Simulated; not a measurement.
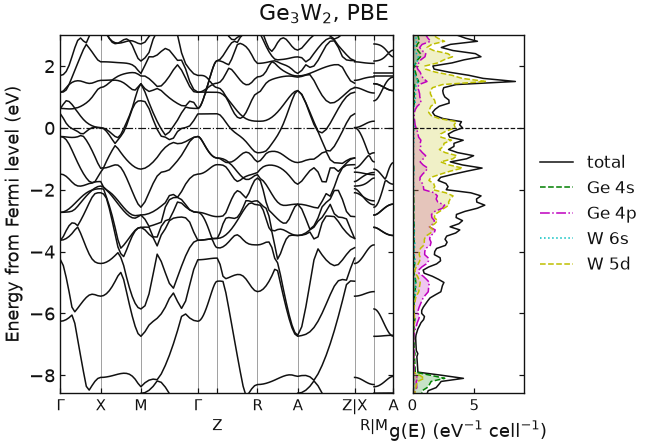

Band structure and density of states. Energies are counted from the Fermi level. The partial curves are projected on Löwdin-orthogonalised atomic shells.

Input of the run:

```
crystal:
  lattice:
    - [3.5495741587, 0.0, 0.0]
    - [0.0, 3.5495741587, 0.0]
    - [0.0, 0.0, 7.3552509512]
  atoms:
    - { symbol: Ge, position: [0.5, 0.0, 0.9690249404] }
    - { symbol: Ge, position: [0.0, 0.5, 0.9690249404] }
    - { symbol: Ge, position: [0.0, 0.0, 0.3741631295] }
    - { symbol: W, position: [0.0, 0.0, 0.7163623416] }
    - { symbol: W, position: [0.5, 0.5, 0.2414245683] }
basis:
  ecutwfc: 420
kpoints:
  mp_grid: { grid: [10, 10, 6] }
  band_path:
    path:
      - [[0.0, 0.0, 0.0], [0.0, 0.5, 0.0], [0.5, 0.5, 0.0], [0.0, 0.0, 0.0], [0.0, 0.0, 0.5], [0.0, 0.5, 0.5], [0.5, 0.5, 0.5], [0.0, 0.0, 0.5]]
      - [[0.0, 0.5, 0.0], [0.0, 0.5, 0.5]]
      - [[0.5, 0.5, 0.0], [0.5, 0.5, 0.5]]
    npoints: 14
hamiltonian:
  xc: pbe
scf:
  occupations: { method: gaussian, width: 0.1 }
  n_extra_bands: 12
output:
  forces: true
  stress: true
  eigenvalues: true
  populations: true
  dos: { projected: true, de: 0.02, nscf_kmesh: { grid: [12, 12, 8] } }
  bader: true
  write_density: true
  write_potential: true
  elf: true
  volumetric_format: npy
```

Run as:
```bash
dft run input.yaml --threads 1 --pin off --max-ram 2560MiB --backend cpu --events-out ev --progress --plain --runs-dir out
```

Metal, semiconductor or insulator?

Answer. A metal: 2 bands cross the Fermi level along this path.

What is the density of states at the Fermi level?

Answer. The density of states at the Fermi level is about 3.6 per eV and cell (mean within 0.25 eV), or 0.72 per atom.

Which levels at A lie nearest to the Fermi level?

Answer. At A the nearest levels lie 1.12 eV below and 1.21 eV above the Fermi level.

The structure is an invented one, so it need not be a known or stable phase. Spin-orbit coupling is left out, which matters for W.

The PBE single point behind this (5 atoms in its input) took 1.9 min on one thread of Intel Xeon Platinum 8488C (Sapphire Rapids), with a peak memory of 0.72 GiB. The host was shared with other jobs. The program was a development build.
